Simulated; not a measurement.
## Vibrations at H_i in SiO2 (P3_221)

Which modes are local to H_i in SiO2 (P3_221), and how do they shift with mass?

Main program and level: unnamed code; plane-wave PAW DFT, PBE; finite-displacement force constants among the atoms nearest to a defect, the others at rest; PAW set soft_1.

**1. Set-up**

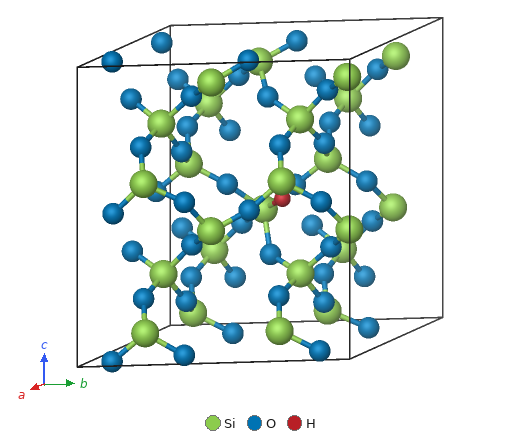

The starting structure, seen slightly off an axis (silicon green, oxygen blue, hydrogen red). Bonds to atoms that aren't drawn are left out. Some periodic images of atoms are drawn too.

The cell holds 73 atoms: 24 Si, 48 O and 1 H. Its edges and angles: a = 10.042 Å, b = 10.042 Å, c = 11.019 Å, α = 90.0°, β = 90.0°, γ = 120.0°. It derives from SiO2 (space group P3_221). Nearest the centre at fractional (0.311, 0.528, 0.404): Si21 at 0.76 Å, H73 at 1.22 Å, O5 at 1.23 Å, O25 at 1.87 Å, O27 at 2.28 Å, O4 at 2.34 Å, Si11 at 2.78 Å, Si29 at 2.84 Å. The cell carries charge −1.

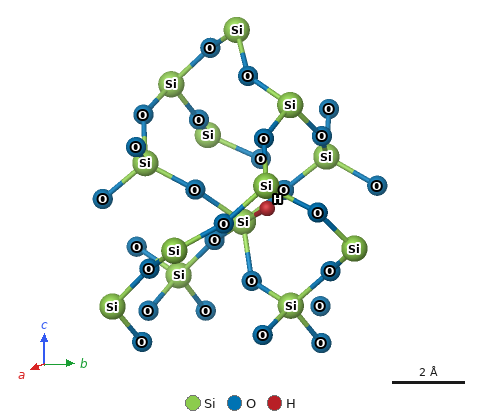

The atoms within 5 Å of the centre. Bonds to atoms that aren't drawn are left out.

The cell's shortest repeat is 10.0 Å.

**2. Vibrational modes, charge −1**

Forces under small displacements give the force constants. A mode that lives on the defect needs only the atoms around it, at up to six displacements each.

The 5 atoms nearest to the defect's light atom are displaced in turn, the others stay at rest.

phon.qm1/input.yaml reads:

```yaml
crystal:
  lattice:
    - [10.04163817, 0.0, 0.0]
    - [-5.02081909, 8.69631375, 0.0]
    - [0.0, 0.0, 11.01854852]
  atoms:
    - { symbol: Si, position: [0.01337878079, 0.25895988908, 0.17716433357] }
    - { symbol: Si, position: [0.25960348702, 0.26544589624, 0.00146388908] }
[... 1 atom line left out ...]
    - { symbol: O, position: [0.09985600205, 0.38999184146, 0.27574883738] }
    - { symbol: O, position: [0.28519911366, 0.39915235312, 0.43084381641] }
    - { symbol: O, position: [0.12720309877, 0.21293644259, 0.10346893805] }
    - { symbol: O, position: [0.19294202586, 0.10637065037, 0.40153605851] }
[... 2 atom lines left out ...]
    - { symbol: Si, position: [-0.00172986958, 0.23325677699, 0.66504986306] }
    - { symbol: Si, position: [0.254132594, 0.24760727452, 0.49827765398] }
[... 1 atom line left out ...]
    - { symbol: O, position: [0.07713281092, 0.37028749507, 0.76572050841] }
[... 1 atom line left out ...]
    - { symbol: O, position: [0.12523301492, 0.19812400237, 0.60584374399] }
[... 1 atom line left out ...]
    - { symbol: O, position: [0.41428305419, 0.27610647128, 0.56087645227] }
[... 3 atom lines left out ...]
    - { symbol: Si, position: [0.27501701893, 0.53007278818, 0.3431556557] }
[... 1 atom line left out ...]
    - { symbol: O, position: [0.29939342018, 0.91711060748, 0.42900390915] }
    - { symbol: O, position: [0.12983677947, 0.69893400111, 0.1024614279] }
    - { symbol: O, position: [0.18346413277, 0.61473835994, 0.40995731042] }
    - { symbol: O, position: [0.42883375622, 0.80370160511, 0.04683114658] }
    - { symbol: O, position: [0.35518190646, 0.58209884742, 0.20170904862] }
[... 1 atom line left out ...]
    - { symbol: Si, position: [0.25674325607, 0.75907721262, 0.50184187318] }
    - { symbol: Si, position: [0.23543963289, 0.49879820156, 0.83024007749] }
[... 2 atom lines left out ...]
    - { symbol: O, position: [0.12759315248, 0.72207044594, 0.60660784054] }
[... 1 atom line left out ...]
    - { symbol: O, position: [0.4143122794, 0.80030221197, 0.57513174945] }
    - { symbol: O, position: [0.37081299517, 0.57730340404, 0.7291019742] }
[... 2 atom lines left out ...]
    - { symbol: Si, position: [0.73620054368, 0.00214176208, 0.32642998522] }
    - { symbol: O, position: [0.57616466573, 0.36894799565, 0.26947814924] }
[... 4 atom lines left out ...]
    - { symbol: O, position: [0.88115123311, 0.09557494828, 0.23632238566] }
[... 7 atom lines left out ...]
    - { symbol: O, position: [0.9157547203, 0.2829980914, 0.56177800893] }
[... 1 atom line left out ...]
    - { symbol: Si, position: [0.49785452291, 0.74105626724, 0.15397032089] }
[... 1 atom line left out ...]
    - { symbol: Si, position: [0.73584710122, 0.49396934329, 0.33427795668] }
    - { symbol: O, position: [0.58440446163, 0.88258223264, 0.25058784101] }
    - { symbol: O, position: [0.78325475617, 0.9146304035, 0.42775338458] }
    - { symbol: O, position: [0.62804463627, 0.70630906105, 0.09771924809] }
    - { symbol: O, position: [0.70732925002, 0.62378382244, 0.39660197103] }
[... 2 atom lines left out ...]
    - { symbol: Si, position: [0.49690232385, 0.73926097758, 0.66771407872] }
    - { symbol: Si, position: [0.75385617448, 0.75950300539, 0.49604404588] }
[... 3 atom lines left out ...]
    - { symbol: O, position: [0.62245833682, 0.7078996614, 0.60019388762] }
[... 3 atom lines left out ...]
    - { symbol: H, position: [0.4296303584, 0.65131741707, 0.39588063913] }
  host:
    repeats: [2, 2, 2]
    atoms:
      - { symbol: Si, position: [0.0, 0.47647467, 0.33333333] }
      - { symbol: Si, position: [0.52352533, 0.52352533, 0.0] }
      # ... 7 more atoms of the perfect host
total_charge: -1
basis:
  ecutwfc: 420
  xc_grid: 2
hamiltonian:
  xc: pbe
  pseudopotentials: { kind: paw, paw: { folder: soft_1 } }
kpoints:
  mp_grid: { grid: [1, 1, 1] }
scf:
  occupations: { method: fermi_dirac, width: 0.01 }
  max_iter: 60
output: {}
checkpoint:
  read: "../qm1.relax_smeared.run"
  write: "../phon.qm1.run"
  compress: false
  write_wavefunctions: false
  write_every: 100000
phonons:
  supercell: [1, 1, 1]
  displaced_sites: [4, 20, 24, 26, 72]
```

Started as:

```sh
$ dft run input.yaml --threads 4 --pin off --max-ram 7536MiB --backend cpu --events-out ev --progress --plain --runs-dir out
```

Numbers of over 12 decimals in the logs are rounded to 6 here.

What it wrote:

```text
[... repeated set-up lines and file paths are left out, and long positions are rounded to six places ...]
Engine: dft, aarch64-unknown-linux-gnu
Pseudopotentials: kind: paw
Pseudopotential: Si, paw, valence charge 4, recommended cutoff 420 eV (normal), soft_1/Si.paw
Pseudopotential: O, paw, valence charge 6, recommended cutoff 420 eV (normal), soft_1/O.paw
Pseudopotential: H, paw, valence charge 1, recommended cutoff 420 eV (normal), soft_1/H.paw
Functional definition: PBE
  parameter kappa = 0.804
  parameter beta = 0.066725
  exchange = pbe_x(kappa = kappa, mu = beta*pi^2/3)
  correlation = pbe_c(beta = beta)
Crystal: 73 atoms, lattice volume = 962.197 Å³
Basis set: ecut = 420 eV, 18793 PW (Γ), exchange–correlation on 144×144×150 points (8 copies of the dense FFT grid, shifted against one another)
Bands: 266, of which v1, the nominal top of the filled ones, is band 193 counted from 1 (192 counted from 0)
Symmetry: 1 space group operations
k-points: 1
Non-local potential: Si, projectors of the file, l = 0: 2, l = 1: 2, l = 2: 1
Non-local potential: O, projectors of the file, l = 0: 2, l = 1: 2, l = 2: 1
Non-local potential: H, projectors of the file, l = 0: 2, l = 1: 1
PAW form: soft (Blöchl's): semilocal exchange-correlation on the pseudo side does not see the compensation charge
PAW one-centre angular grid: Si, 110 points (default); XC on 64 Gauss nodes
PAW one-centre angular grid: O, 110 points (default); XC on 64 Gauss nodes
PAW one-centre angular grid: H, 110 points (default); XC on 64 Gauss nodes
Initial density: read from a saved state, or passed on in memory by an earlier SCF of this step, an earlier step, the calling program or the single point that the run made first
Stability of the state it starts from, as read at its close in the unpolarized treatment: not read negative (Ritz values of 1 − χ₀K, real part plus size of imaginary part, from 1.0 to 1.3, by its mixing steps under no symmetry)
Initial wavefunctions: those read from a saved state, or passed on in memory by an earlier step or the calling program
Functional: x = pbe(κ = 0.804, μ = 0.219515), c = pbe(β = 0.066725)
iter 1 solved again at ethr=9.73e-12 eV; its pass at ethr=3.10e-3 eV (dr2=3.75e-8 eV) is discarded
SCF iter   1: F=—  HF=-42586.513283 eV  |F-HF|=—  |Δ(HF+E_count)|=         —  Δρ=2.20e-6  dr2=3.75e-8  ethr=9.73e-12  ⟨swp⟩=3.0  Hψ=740  notcnv=0
preconditioner: auto → Resta (q_TF=auto, 2.343 Å⁻¹)  ε∞=3.0  [insulator: Δε(μ)=3.714 eV  Ē_g=16.586 eV  σ=0.010 eV  W_gap=1.00  n_scr=212 (ndim 8)  ℏωp=23.5 eV  f_vac=0.140  D(μ)=0.00/eV (n_scr^D=0)  ε∞_Penn≈3.0]
SCF iter   2: F=—  HF=-42586.513283 eV  |F-HF|=—  |Δ(HF+E_count)|=   3.07e-9  Δρ=7.95e-7  dr2=6.78e-9  ethr=9.71e-12  ⟨swp⟩=2.0  Hψ=414  notcnv=0
SCF iter   3: F=—  HF=-42586.513283 eV  |F-HF|=—  |Δ(HF+E_count)|=   4.51e-9  Δρ=4.48e-7  dr2=2.69e-9  ethr=1.76e-12  ⟨swp⟩=2.0  Hψ=366  notcnv=0
SCF iter   4: F=—  HF=-42586.513283 eV  |F-HF|=—  |Δ(HF+E_count)|=   3.58e-9  Δρ=1.23e-7  dr2=1.12e-10  ethr=1.00e-12  ⟨swp⟩=2.0  Hψ=366  notcnv=0
SCF iter   5: F=-42586.513283 eV  HF=-42586.513283 eV  |F-HF|=7.28e-12  |Δ(HF+E_count)|=  1.46e-11  Δρ=4.78e-8  dr2=1.43e-11  ethr=1.00e-12  ⟨swp⟩=5.0  Hψ=942  notcnv=0
SCF 1 converged in 5 iterations: F = -42586.513283 eV  dr2 = 1.43e-11
[...]
SCF 2 converged in 9 iterations: F = -42586.513221 eV  dr2 = 1.97e-12
[...]
SCF 3 converged in 6 iterations: F = -42586.513231 eV  dr2 = 2.65e-12
[...]
SCF 4 converged in 9 iterations: F = -42586.513198 eV  dr2 = 2.44e-12
[...]
SCF 5 converged in 6 iterations: F = -42586.513196 eV  dr2 = 2.12e-12
[...]
SCF 6 converged in 8 iterations: F = -42586.513224 eV  dr2 = 4.69e-12
[...]
SCF 7 converged in 6 iterations: F = -42586.513217 eV  dr2 = 2.26e-12
[...]
SCF 8 converged in 9 iterations: F = -42586.513170 eV  dr2 = 1.56e-12
[...]
SCF 9 converged in 6 iterations: F = -42586.513197 eV  dr2 = 4.42e-12
[...]
SCF 10 converged in 9 iterations: F = -42586.513169 eV  dr2 = 1.53e-12
[...]
SCF 11 converged in 6 iterations: F = -42586.513183 eV  dr2 = 5.15e-12
[...]
SCF 12 converged in 9 iterations: F = -42586.513170 eV  dr2 = 2.29e-12
[...]
SCF 13 converged in 6 iterations: F = -42586.513174 eV  dr2 = 5.55e-12
[...]
SCF 14 converged in 8 iterations: F = -42586.513249 eV  dr2 = 4.54e-12
[...]
SCF 27 converged in 6 iterations: F = -42586.513248 eV  dr2 = 2.41e-12
[...]
SCF 28 converged in 8 iterations: F = -42586.513261 eV  dr2 = 2.49e-12
[...]
SCF 29 converged in 6 iterations: F = -42586.513250 eV  dr2 = 2.60e-12
[...]
SCF 30 converged in 8 iterations: F = -42586.513259 eV  dr2 = 4.55e-12
[...]
SCF 31 converged in 6 iterations: F = -42586.513269 eV  dr2 = 2.77e-12
SCF converged after 5 iterations
Free energy (F): -42586.513283 eV
Harris-Foulkes:  -42586.513283 eV  (|F-HF|=7.28e-12)
Internal energy: -42586.513283 eV  (E = F + TS)
E sigma→0 (E₀):  -42586.513283 eV
Fermi energy:    5.878529 eV
--- Per-component energies (eV) ---
  E_band       = -1817.089189
  E_kinetic    = 9336.122713
  E_local      = -24242.135212  (includes V_loc(G=0)·N_el)
  E_nonlocal   = 3036.150632
  E_hartree    = 8915.663973
  E_xc         = -4834.660228
  E_vxc        = -5588.901777  (∫ρ·V_xc dr)
  E_paw        = -20144.559044  (= ΣΔE_a)
  E_vpaw       = -2189.692348  (= ΣTr[D̂ρ^β])
  E_aug_tail   = 0.038914  (compensation charges beyond the density's cutoff)
  E_ewald      = -14653.135030
  E_smearing   = -0.000000  (= −TS)
  E_closure    = -0.000000  (closes the sum)
  E_deformation_potential = -11.224877  (in the stress; not in F)
  Σ components = -42586.513283   (vs F -42586.513283, Δ=0.00e0)
--- Forces (eV/Å), atoms counted from 1 ---
  atom   1  Si     0.00072474    -0.00041912     0.00068831
  atom   2  Si    -0.00018639    -0.00001731     0.00059152
  [... 1 atom left out ...]
  atom   4  O     -0.00173516    -0.00120842    -0.00233960
  atom   5  O      0.00173545    -0.00168243     0.00143378
  [... 5 atoms left out ...]
  atom  11  Si     0.00042486     0.00277847     0.00012218
  [... 9 atoms left out ...]
  atom  21  Si    -0.00550087    -0.00295660    -0.00092315
  [... 3 atoms left out ...]
  atom  25  O     -0.00198592     0.00058857     0.00126320
  [... 1 atom left out ...]
  atom  27  O      0.00051135    -0.00117525     0.00371957
  [... 1 atom left out ...]
  atom  29  Si     0.00033620    -0.00001895    -0.00041799
  [... 5 atoms left out ...]
  atom  35  O      0.00070795    -0.00113955    -0.00087783
  [... 19 atoms left out ...]
  atom  55  Si     0.00097250     0.00272511     0.00088370
  [... 17 atoms left out ...]
  atom  73  H      0.00474815     0.00222177    -0.00200730
  max |Σ_I F_I| component: 1.81e-6 eV/Å
--- Band table (eV) ---
  k-point 0: bands = ["-17.3118", "-16.9266", "-16.9035", "-16.8977", [... 258 left out ...] "13.6164", "13.6271", "13.7125", "13.7145"]
--- Phonons: 30 displaced members + reference (amplitude 0.0025 Å, Σ member SCF iterations 217) ---
  symmetry images taken by strict's conditions (phonons.symmetry_images: auto; settled by no image being taken that strict refuses)
  force constants formed among 5 of 73 sites (O 4, Si 20, O 24, O 26, H 72); the other 68 at rest. The modes move the named sites alone.
  the frequencies, the zero-point energy and the sums are of the block with the acoustic sum rule laid on its rows. Row sums over every site: 2.4e-4 eV/Å² at the most
  transpose residual: 2.5e-4 eV/Å²
  largest component of a force at the reference: 5.5e-3 eV/Å on a named site, 2.8e-3 eV/Å on a site at rest
  frequencies among the named sites at Γ of the cell (cm⁻¹): 203.03 217.00 249.67 275.13 303.99 327.83 486.82 609.28 639.70 904.80 908.64 990.88 1086.18 1159.30 1948.08
  unstable modes among the named sites: 0
  frequencies as built, with no sum rule (cm⁻¹): 203.03 217.00 249.67 275.13 303.99 327.83 486.82 609.28 639.70 904.80 908.64 990.88 1086.18 1159.31 1948.07
  zero-point energy: 0.639160 eV/cell   skipped modes (ω ≤ 0): 0
  not written: the harmonic force-constant file, the file of eigenvectors (these modes' are written with the force constants), the density of states and the dispersion, which are of every site
```

Run time: 2.9 min. Hardware: 4 threads of Arm Neoverse V1, shared host; peak memory 1.1 GiB.

Frequencies (cm⁻¹): 203, 217, 250, 275, 304, 328, 487, 609, 640, 905, 909, 991, 1086, 1159, 1948.

The highest modes, neighbours within 0.3 cm⁻¹ together, with the atoms that hold the largest share of the mass-weighted motion:

```
mode (cm⁻¹)  modes     mostly on  share
       1948      1           H73   0.97
       1159      1           H73   0.85
       1086      1           H73   0.52
        991      1           H73   0.50
        909      1     2 O atoms   0.84
        905      1     2 O atoms   0.95
        640      1  Si21 and 2 O   0.99
        609      1  Si21 and 3 O   1.00
        487      1          Si21   0.83
        328      1     2 O atoms   0.56
        304      1     3 O atoms   0.94
        275      1     2 O atoms   0.90
```

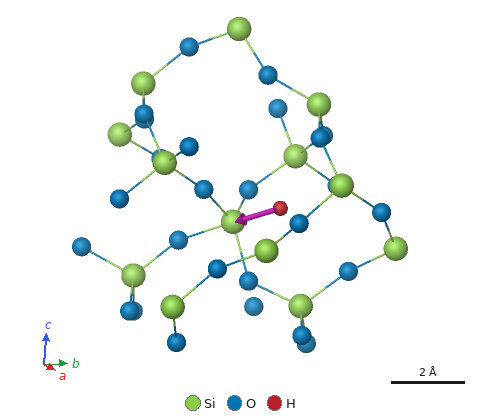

Displacements in the mode at 1948 cm⁻¹; arrows are exaggerated. Bonds to atoms that aren't drawn are left out.

The same force constants with one atom's mass changed (harmonic; one of equivalent atoms and modes; a selection: the three modes with most weight on each atom were tried, and rows pass where the shift fits the atom's share). 0.113 u is the muon, whose zero-point motion makes the harmonic value poor.

```
atom  mass (u)  new mass (u)  mode (cm⁻¹)  with the new mass (cm⁻¹)  old over new
 H73     1.008         0.113         1948                      5743         0.339
 H73     1.008         2.014         1948                      1398         1.393
 H73     1.008         3.016         1948                      1165         1.672
 H73     1.008         3.016         1159                       698         1.662
  O5    15.999        17.999         1086                      1063         1.021
  O5    15.999        17.999          304                       292         1.040
  O5    15.999        17.999          203                       196         1.037
Si21    28.085        29.974          640                       630         1.016
Si21    28.085        29.974          609                       600         1.015
Si21    28.085        29.974          487                       474         1.027
```

**3. What came out**

```json
{
 "atoms displaced": "5",
 "highest modes": "1948, 1159, 1086, 991 cm⁻¹",
 "highest mode lies on": "H73, share 0.97"
}
```

**Reading.** The highest mode among the displaced atoms lies at 1948 cm⁻¹, with a share of 0.97 on H73. More than 3 % above the host's highest zone-centre mode (1201 cm⁻¹, from a linear-response run of the host's unit cell, which may be at another functional or a lower cutoff, so it is good to some per cent) lie 1948 cm⁻¹ (H73). A mode above the host's spectrum can't spread into the crystal, and holding atoms can only lower the highest mode, so that one is local unless the host has higher modes off the zone centre. In the relaxed cell the nearest neighbours of H73 are Si21 at 1.53 Å, O5 at 2.23 Å and O27 at 2.26 Å. Whether the electrons beyond those of H⁺ bind to the hydrogen or fill the cell's lowest conduction state wasn't tested here; in the second case these are the modes of H⁺ beside free electrons. Deuterium moves the 1948 cm⁻¹ mode to 1398 cm⁻¹, a ratio of 1.393 against √2 = 1.414 for a hydrogen on a fixed wall. These values are harmonic: anharmonicity lowers a free stretch of hydrogen by some per cent, and for hydrogen in a short hydrogen bond or a bridge it is much larger. Limits: harmonic modes at zero temperature, the far atoms held, one cell of 73 atoms sampled at the zone centre, and PBE's own bond lengths, which move frequencies by a few per cent.

[Logs are printed without paths, hosts, clocks, repeated set-up lines and the standing remarks that a program may print on its own settings, such as how far it seeks lower states.]

[Hosts, paths, dates, database ids (printed as entryN), source tags and the programs' standing remarks are cut or masked in the printed files.]

[For some hosts the program warned that the k-mesh of the response run may be too coarse for force constants and the static dielectric constant; such warnings are not shown here.]
